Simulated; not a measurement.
Geometry relaxation of BN

- system: BN (12 atoms in the cell)
- method: DFT r2SCAN, scalar-relativistic, plane waves, PAW, no spin polarisation

The structure derives from a Materials Project entry. It belongs to a series of runs on one base structure; here: 0 of 6 B sites taken by Al, cell and atoms relaxed.

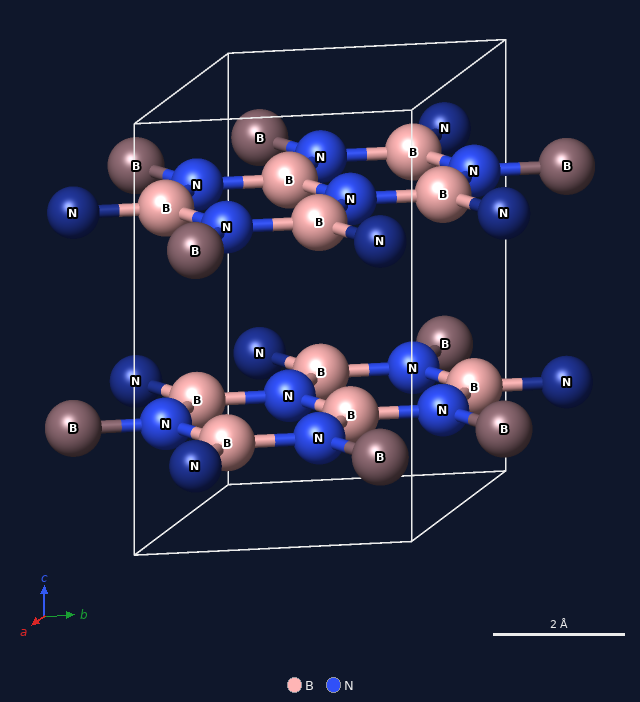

**Figure 1.** The structure as given in the input (ball-and-stick view of the cell of the calculation, seen slightly off an axis; neighbours outside the cell are drawn fainter). An atom can appear more than once, as a periodic image. Near neighbours in the periodic cell (some may lie outside the picture): B has 3 N at 1.44 Å; N has 3 B at 1.44 Å.

## Key numbers

```json
{"quantity": "outcome", "value": "converged"}
{"quantity": "space group (tolerance 0.01 Å)", "value": "P6₃/mmc (194)"}
{"quantity": "electrons treated", "value": "48"}
{"quantity": "free energy", "value": "−3264.7476 eV"}
{"quantity": "Fermi energy", "value": "6.582 eV"}
{"quantity": "gap on the k-point mesh", "value": "4.89 eV"}
{"quantity": "pressure", "value": "0.00 GPa"}
{"quantity": "final volume", "value": "111.71 Å³"}
{"quantity": "largest force (length of the vector) at the end", "value": "under 0.001 eV/Å"}
{"quantity": "final cell", "value": "a = 4.332 Å, b = 4.332 Å, c = 6.874 Å, α = 90.00°, β = 90.00°, γ = 120.00°"}
{"quantity": "hardware", "value": "2 threads of Intel Xeon @ 2.50GHz (Skylake/Cascade Lake), 189 GiB of memory available, shared host"}
{"quantity": "wall time", "value": "20 s (CPU time 38 s)"}
{"quantity": "peak memory", "value": "0.68 GiB"}
```

## Input
```yaml
crystal:
  lattice:
    - [3.7513897236, -2.1658658667, 0.0]
    - [0.0, 4.3317317335, 0.0]
    - [0.0, 0.0, 6.8742604819]
  atoms:
    - { symbol: B, position: [0.0, 0.3333333333, 0.25] }
    - { symbol: B, position: [0.6666666667, 0.6666666667, 0.25] }
    - { symbol: B, position: [0.3333333333, 1.0, 0.25] }
    - { symbol: B, position: [0.3333333333, 0.3333333333, 0.75] }
    - { symbol: B, position: [0.0, 0.6666666667, 0.75] }
    - { symbol: B, position: [0.6666666667, 1.0, 0.75] }
    - { symbol: "N", position: [0.0, 0.3333333333, 0.75] }
    - { symbol: "N", position: [0.6666666667, 0.6666666667, 0.75] }
    - { symbol: "N", position: [0.3333333333, 1.0, 0.75] }
    - { symbol: "N", position: [0.3333333333, 0.3333333333, 0.25] }
    - { symbol: "N", position: [0.0, 0.6666666667, 0.25] }
    - { symbol: "N", position: [0.6666666667, 1.0, 0.25] }
basis:
  ecutwfc: 500
kpoints:
  mp_grid: { grid: [6, 6, 4] }
hamiltonian:
  xc: r2scan
scf:
  occupations: { method: gaussian, width: 0.02 }
output:
  forces: true
  stress: true
  eigenvalues: true
relax:
  adjacent_minimum: "off"
  f_tol: 0.015
  max_steps: 60
  cell: { stress_tol: 0.15 }
```

Launch command:
```bash
dft run input.yaml --threads 2 --pin off --max-ram 5120MiB --backend cpu --events-out ev --progress --plain --runs-dir out
```

## What the program printed
```
Engine: dft, x86_64-unknown-linux-gnu
Pseudopotentials: kind: paw
Pseudopotential: B, paw, valence charge 3, recommended cutoff 500 eV (meta_gga), B.paw
Pseudopotential: N, paw, valence charge 5, recommended cutoff 500 eV (meta_gga), N.paw
Functional definition: r2SCAN
  parameter k0 = 0.174
  parameter k1 = 0.065
  parameter a1 = 4.9479
  exchange = r2scan_x(k0 = k0, k1 = k1, a1 = a1)
  correlation = r2scan_c
Crystal: 12 atoms, lattice volume = 111.707 Å³
Basis set: ecut = 500 eV, 2827 PW (Γ), exchange–correlation on 128×128×216 points (64 copies of the dense FFT grid, shifted against one another)
Bands: 36, of which v1, the nominal top of the filled ones, is band 24 counted from 1 (23 counted from 0)
Symmetry: 72 space group operations
Space group: P63/mmc (ITA 194), of the structure as read, at distance tolerance 4.8e-5 Å
k-points: 21 of 144
Non-local potential: B, projectors of the file, l = 0: 2, l = 1: 2, l = 2: 1
Non-local potential: N, projectors of the file, l = 0: 2, l = 1: 2, l = 2: 1
PAW form: soft (Blöchl's): semilocal exchange-correlation on the pseudo side does not see the compensation charge
PAW frozen core: B, regenerated for the run's functional (the file was generated under x = pbe(κ = 0.804, μ = 0.2195149727645171), c = pbe(β = 0.06672455060314922))
PAW frozen core: N, regenerated for the run's functional (the file was generated under x = pbe(κ = 0.804, μ = 0.2195149727645171), c = pbe(β = 0.06672455060314922))
PAW one-centre angular grid: B, 302 points (default); XC on 160 Gauss nodes
PAW one-centre angular grid: N, 302 points (default); XC on 160 Gauss nodes
Initial density: superposition of atomic densities (neutral atoms: chi_scale 0, normalization atom), corrected by the library's trained network
Initial wavefunctions: pseudopotential atomic-orbital guess
Functional: x = r2scan, c = r2scan; τ floored in thin density (d = 2e-4 eV/Å³)
SCF iter   1: F=—  HF=-3264.355050 eV  |F-HF|=—  |Δ(HF+E_count)|=         —  Δρ=8.31e-3  dr2=5.57e-2  dr2_τ=2.07e0  ethr=1.77e-3  ⟨swp⟩=9.4  Hψ=4130  notcnv=0  defer=6
preconditioner: auto → Resta (q_TF=auto, 2.370 Å⁻¹)  ε∞=3.1  [insulator: Δε(μ)=4.909 eV  Ē_g=16.782 eV  σ=0.020 eV  W_gap=1.00  n_scr=22 (ndim 8)  ℏωp=24.3 eV  f_vac=0.038  D(μ)=0.00/eV (n_scr^D=0)  ε∞_Penn≈3.1]
SCF iter   2: F=—  HF=-3264.750216 eV  |F-HF|=—  |Δ(HF+E_count)|=   3.95e-1  Δρ=5.80e-3  dr2=2.23e-2  dr2_τ=6.26e-4  ethr=1.16e-4  ⟨swp⟩=2.9  Hψ=1627  notcnv=0  defer=128
SCF iter   3: F=—  HF=-3264.747564 eV  |F-HF|=—  |Δ(HF+E_count)|=   2.65e-3  Δρ=1.18e-3  dr2=1.02e-3  dr2_τ=2.47e-4  ethr=4.65e-5  ⟨swp⟩=2.2  Hψ=1195  notcnv=0  defer=128
SCF iter   4: F=—  HF=-3264.747601 eV  |F-HF|=—  |Δ(HF+E_count)|=   3.68e-5  Δρ=2.15e-4  dr2=4.18e-5  dr2_τ=2.96e-6  ethr=2.12e-6  ⟨swp⟩=2.1  Hψ=1083  notcnv=0  defer=128
SCF iter   5: F=—  HF=-3264.747629 eV  |F-HF|=—  |Δ(HF+E_count)|=   2.83e-5  Δρ=1.06e-4  dr2=9.21e-6  dr2_τ=9.31e-7  ethr=8.71e-8  ⟨swp⟩=2.0  Hψ=1114  notcnv=0  defer=128
SCF iter   6: F=—  HF=-3264.747630 eV  |F-HF|=—  |Δ(HF+E_count)|=   5.62e-7  Δρ=2.67e-5  dr2=5.18e-7  dr2_τ=1.08e-8  ethr=1.92e-8  ⟨swp⟩=2.8  Hψ=1218  notcnv=0  defer=128
SCF iter   7: F=-3264.747630 eV  HF=-3264.747630 eV  |F-HF|=3.69e-9  |Δ(HF+E_count)|=   8.81e-8  Δρ=5.24e-6  dr2=1.94e-8  dr2_τ=5.04e-10  ethr=2.08e-10  ⟨swp⟩=18.2  Hψ=4435  notcnv=0
the search or the solves at the SCF's close seem to have found levels that the self-consistency loop had missed (the run counts 1). By its estimate they hold under 1e-12 electrons; where the run keeps them, the occupations were computed again with them
SCF 1 converged in 7 iterations: F = -3264.747630 eV  dr2 = 1.94e-8
  greatest PAW one-centre occupation: 0.805 electrons in one spin orbital (limit 2), on the N atom at site 11 (counted from 0), in its partial waves of l = 0
relax step   1: F+E_penalty+E_count = -3264.74762976 eV  Δ(F+E_penalty+E_count) = +0.000e0 eV  max|allowed force component| = 2.287e-17 eV/Å  Δτ_max = 0.0000 Å  P = +0.003 GPa  Ω = 111.707 Å³  (7 SCF iters, dr2 threshold 1.00e-7 eV, accepted)
Initial density: handed on by an earlier stage of this run
Initial wavefunctions: pseudopotential atomic-orbital guess (no wavefunctions were taken with the density)
iter 1 solved again at ethr=4.67e-8 eV; its pass at ethr=3.10e-3 eV (dr2=2.24e-5 eV) is discarded
SCF iter   1: F=—  HF=-3264.747629 eV  |F-HF|=—  |Δ(HF+E_count)|=         —  Δρ=5.07e-6  dr2=1.85e-8  dr2_τ=5.30e-10  ethr=4.67e-8  ⟨swp⟩=4.5  Hψ=6456  notcnv=0
preconditioner: auto → Resta (q_TF=auto, 2.370 Å⁻¹)  ε∞=3.1  [insulator: Δε(μ)=4.888 eV  Ē_g=16.787 eV  σ=0.020 eV  W_gap=1.00  n_scr=22 (ndim 8)  ℏωp=24.3 eV  f_vac=0.031  D(μ)=0.00/eV (n_scr^D=0)  ε∞_Penn≈3.1]
SCF iter   2: F=—  HF=-3264.747630 eV  |F-HF|=—  |Δ(HF+E_count)|=   2.74e-7  Δρ=2.89e-6  dr2=3.92e-9  dr2_τ=3.96e-10  ethr=3.86e-11  ⟨swp⟩=2.4  Hψ=1303  notcnv=0
SCF iter   3: F=-3264.747630 eV  HF=-3264.747630 eV  |F-HF|=7.09e-11  |Δ(HF+E_count)|=   1.29e-9  Δρ=6.72e-7  dr2=3.31e-10  dr2_τ=1.12e-10  ethr=2.25e-12  ⟨swp⟩=15.9  Hψ=3483  notcnv=0
the search or the solves at the SCF's close seem to have found levels that the self-consistency loop had missed (the run counts 1). By its estimate they hold under 1e-12 electrons; where the run keeps them, the occupations were computed again with them
SCF 2 converged in 3 iterations: F = -3264.747630 eV  dr2 = 3.31e-10
relax step   2: F+E_penalty+E_count = -3264.74762976 eV  Δ(F+E_penalty+E_count) = -4.280e-9 eV  max|allowed force component| = 3.322e-17 eV/Å  Δτ_max = 0.0000 Å  P = +0.003 GPa  Ω = 111.707 Å³  stress off target by 3.48e-2 GPa  SCF on the basis re-selected at this cell (its energy is not comparable with the rows above)  (3 SCF iters)
```

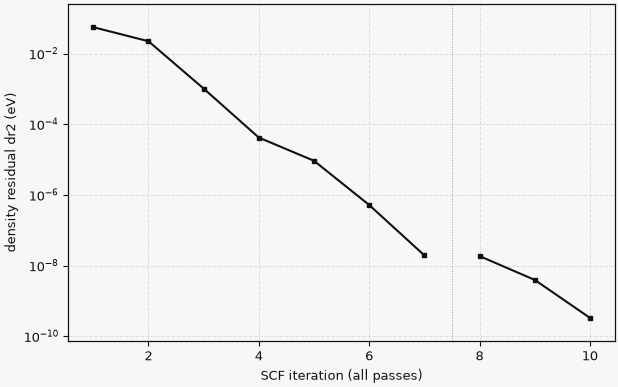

**Figure 2.** Convergence of the self-consistent field: density residual dr2 against the SCF iteration. The dotted lines part the SCF passes of the relaxation: geometry steps, rejected trials and re-solves on a re-selected basis. The passes take 7 and 3 iterations.

```
basis re-selected at this cell: Δ(F+E_penalty+E_count) = -4.280e-9 eV, ΔP = +0.000 GPa vs the last step (what re-selecting the basis moved, of the pressure what is left beyond the Pulay correction that the steps carried, after the strain that the cell walked since its last selection, with what the two solves' SCF thresholds leave and, on support functions, any second-order correction that the steps lacked; it is no measure of the basis error at this ecutwfc). This SCF's stress stands 3.48e-2 GPa from its target on what of the cell is left free (relax.cell.stress_tol is 1.50e-1 GPa) and its largest allowed force component is 3.32e-17 eV/Å (relax.f_tol is 1.50e-2 eV/Å): within both
SCF converged after 3 iterations
Free energy (F): -3264.747630 eV
Harris-Foulkes:  -3264.747630 eV  (|F-HF|=7.09e-11)
Internal energy: -3264.747630 eV  (E = F + TS)
E sigma→0 (E₀):  -3264.747630 eV
Fermi energy:    6.582151 eV
--- Per-component energies (eV) ---
  E_band       = -160.046336
  E_kinetic    = 1101.913809
  E_local      = -2185.363998  (includes V_loc(G=0)·N_el)
  E_nonlocal   = 342.420969
  E_hartree    = 718.005601
  E_xc         = -546.009962
  E_vxc        = -757.287633  (∫ρ·V_xc dr)
  E_paw        = -1259.041622  (= ΣΔE_a)
  E_vpaw       = -141.159856  (= ΣTr[D̂ρ^β])
  E_aug_tail   = 0.000120  (compensation charges beyond the density's cutoff)
  E_vtau       = 43.418559  (kinetic-family band-sum trace: ∫τ·v_τ [+ j·A + Jᵃ·Aᵃ] dr)
  E_ewald      = -1436.384507
  E_core_change = -0.288040  (= ΣΔE_core)
  E_smearing   = -0.000000  (= −TS)
  E_closure    = -0.000000  (closes the sum)
  Σ components = -3264.747630   (vs F -3264.747630, Δ=0.00e0)
--- Forces (eV/Å), atoms counted from 1 ---
  atom   1  B      0.00000000     0.00000000     0.00000000
  atom   2  B      0.00000000     0.00000000    -0.00000000
  atom   3  B     -0.00000000     0.00000000     0.00000000
  atom   4  B     -0.00000000    -0.00000000     0.00000000
  atom   5  B      0.00000000    -0.00000000     0.00000000
  atom   6  B     -0.00000000    -0.00000000    -0.00000000
  atom   7  N     -0.00000000     0.00000000    -0.00000000
  atom   8  N     -0.00000000     0.00000000     0.00000000
  atom   9  N     -0.00000000     0.00000000     0.00000000
  atom  10  N      0.00000000    -0.00000000     0.00000000
  atom  11  N      0.00000000    -0.00000000    -0.00000000
  atom  12  N     -0.00000000    -0.00000000     0.00000000
  max |Σ_I F_I| component: 8.64e-17 eV/Å
--- Stress (GPa, compression-positive) ---
       -0.012566       0.000000       0.000000
        0.000000      -0.012566      -0.000000
        0.000000       0.000000       0.034834
  P = ⅓ Tr σ = 0.0032 GPa (0.032 kbar)
--- Band table (eV; the first three rows and the last of 21) ---
  k-point 0: bands = ["-14.6441", "-14.4228", "-10.7596", "-10.7596", "-10.7596", "-10.7596", "-4.0785", "-4.0785", "-3.9547", "-3.9547", "-3.3354", "-3.3354", "-3.3354", "-3.3354", "-2.1224", "-0.2836", "2.7917", "2.7917", "2.8188", "2.8188", "4.0882", "4.0882", "4.0882", "4.0882", "9.5331", "9.6141", "9.6141", "9.6141", "9.6141", "14.7405", "15.5005", "15.5005", "16.5551", "16.5551", "16.6546", "16.6546"]
  k-point 1: bands = ["-14.6130", "-14.4565", "-10.7596", "-10.7596", "-10.7596", "-10.7596", "-4.0607", "-4.0607", "-3.9731", "-3.9731", "-3.3375", "-3.3375", "-3.3375", "-3.3375", "-1.8956", "-0.6102", "2.7957", "2.7957", "2.8148", "2.8148", "4.1130", "4.1130", "4.1130", "4.1130", "9.5314", "9.5314", "9.5314", "9.5314", "10.1950", "13.7082", "15.8068", "15.8068", "16.5694", "16.5694", "16.6397", "16.6397"]
  k-point 2: bands = ["-14.5360", "-14.5360", "-10.7595", "-10.7595", "-10.7595", "-10.7595", "-4.0172", "-4.0172", "-4.0172", "-4.0172", "-3.3395", "-3.3395", "-3.3395", "-3.3395", "-1.3002", "-1.3002", "2.8052", "2.8052", "2.8052", "2.8052", "4.1383", "4.1383", "4.1383", "4.1383", "9.4500", "9.4500", "9.4500", "9.4500", "11.8274", "11.8274", "16.6043", "16.6043", "16.6043", "16.6043", "16.6797", "16.6797"]
  k-point 20: bands = ["-12.5156", "-12.5156", "-12.5156", "-12.5156", "-12.5156", "-12.5156", "-3.0190", "-3.0190", "-3.0190", "-3.0190", "-3.0190", "-3.0190", "0.4610", "0.4610", "0.4610", "0.4610", "0.4610", "0.4610", "1.4781", "1.4781", "1.4781", "1.4781", "1.4781", "1.4781", "11.8202", "11.8202", "11.8202", "11.8202", "11.8202", "11.8202", "14.7170", "14.7170", "14.7170", "14.7170", "14.7170", "14.7170"]
--- Relaxed structure (1 steps of the walk, 1 accepted, 1 SCFs on fresh bases) ---
  F+E_penalty+E_count = -3264.74762976 eV   max|allowed force component| = 3.322e-17 eV/Å   (the final SCF, on the basis selected at the relaxed cell)
  cell:  # Å, volume = 111.7068 Å³
    - [3.7513897236095355, -2.165865866727828, 0.0]
    - [-2.8867416653030993e-11, 4.331731733505656, 0.0]
    - [0.0, 0.0, 6.8742604819]
  atoms:
    - { symbol: B, position: [0.0, 0.33333333333333337, 0.24999999999999997] }
    - { symbol: B, position: [0.6666666666666666, 0.6666666666666666, 0.24999999999999997] }
    - { symbol: B, position: [0.3333333333333333, 1.0, 0.24999999999999997] }
    - { symbol: B, position: [0.3333333333333333, 0.3333333333333333, 0.7499999999999998] }
    - { symbol: B, position: [0.0, 0.6666666666666667, 0.7499999999999998] }
    - { symbol: B, position: [0.6666666666666666, 1.0, 0.7499999999999998] }
    - { symbol: N, position: [0.0, 0.33333333333333337, 0.7499999999999998] }
    - { symbol: N, position: [0.6666666666666666, 0.6666666666666666, 0.7499999999999998] }
    - { symbol: N, position: [0.3333333333333333, 1.0, 0.7499999999999998] }
    - { symbol: N, position: [0.3333333333333333, 0.3333333333333333, 0.24999999999999997] }
    - { symbol: N, position: [0.0, 0.6666666666666667, 0.24999999999999997] }
    - { symbol: N, position: [0.6666666666666666, 1.0, 0.24999999999999997] }
```

## Trajectory as extended XYZ (Å, eV, eV/Å), 2 frames, from step=1 to step=2
```
12
Lattice="3.7514 -2.1659 0.0000 0.0000 4.3317 0.0000 0.0000 0.0000 6.8743" Properties=species:S:1:pos:R:3:forces:R:3 step=1 energy=-3264.74763 pressure_GPa=0.00
B     0.0000    1.4439    1.7186    0.0000   0.0000   0.0000
B     2.5009    1.4439    1.7186    0.0000   0.0000   0.0000
B     1.2505    3.6098    1.7186    0.0000   0.0000   0.0000
B     1.2505    0.7220    5.1557    0.0000   0.0000   0.0000
B     0.0000    2.8878    5.1557    0.0000   0.0000   0.0000
B     2.5009    2.8878    5.1557    0.0000   0.0000   0.0000
N     0.0000    1.4439    5.1557    0.0000   0.0000   0.0000
N     2.5009    1.4439    5.1557    0.0000   0.0000   0.0000
N     1.2505    3.6098    5.1557    0.0000   0.0000   0.0000
N     1.2505    0.7220    1.7186    0.0000   0.0000   0.0000
N     0.0000    2.8878    1.7186    0.0000   0.0000   0.0000
N     2.5009    2.8878    1.7186    0.0000   0.0000   0.0000
12
Lattice="3.7514 -2.1659 0.0000 0.0000 4.3317 0.0000 0.0000 0.0000 6.8743" Properties=species:S:1:pos:R:3:forces:R:3 step=2 energy=-3264.74763 pressure_GPa=0.00
B     0.0000    1.4439    1.7186    0.0000   0.0000   0.0000
B     2.5009    1.4439    1.7186    0.0000   0.0000   0.0000
B     1.2505    3.6098    1.7186    0.0000   0.0000   0.0000
B     1.2505    0.7220    5.1557    0.0000   0.0000   0.0000
B     0.0000    2.8878    5.1557    0.0000   0.0000   0.0000
B     2.5009    2.8878    5.1557    0.0000   0.0000   0.0000
N     0.0000    1.4439    5.1557    0.0000   0.0000   0.0000
N     2.5009    1.4439    5.1557    0.0000   0.0000   0.0000
N     1.2505    3.6098    5.1557    0.0000   0.0000   0.0000
N     1.2505    0.7220    1.7186    0.0000   0.0000   0.0000
N     0.0000    2.8878    1.7186    0.0000   0.0000   0.0000
N     2.5009    2.8878    1.7186    0.0000   0.0000   0.0000
```
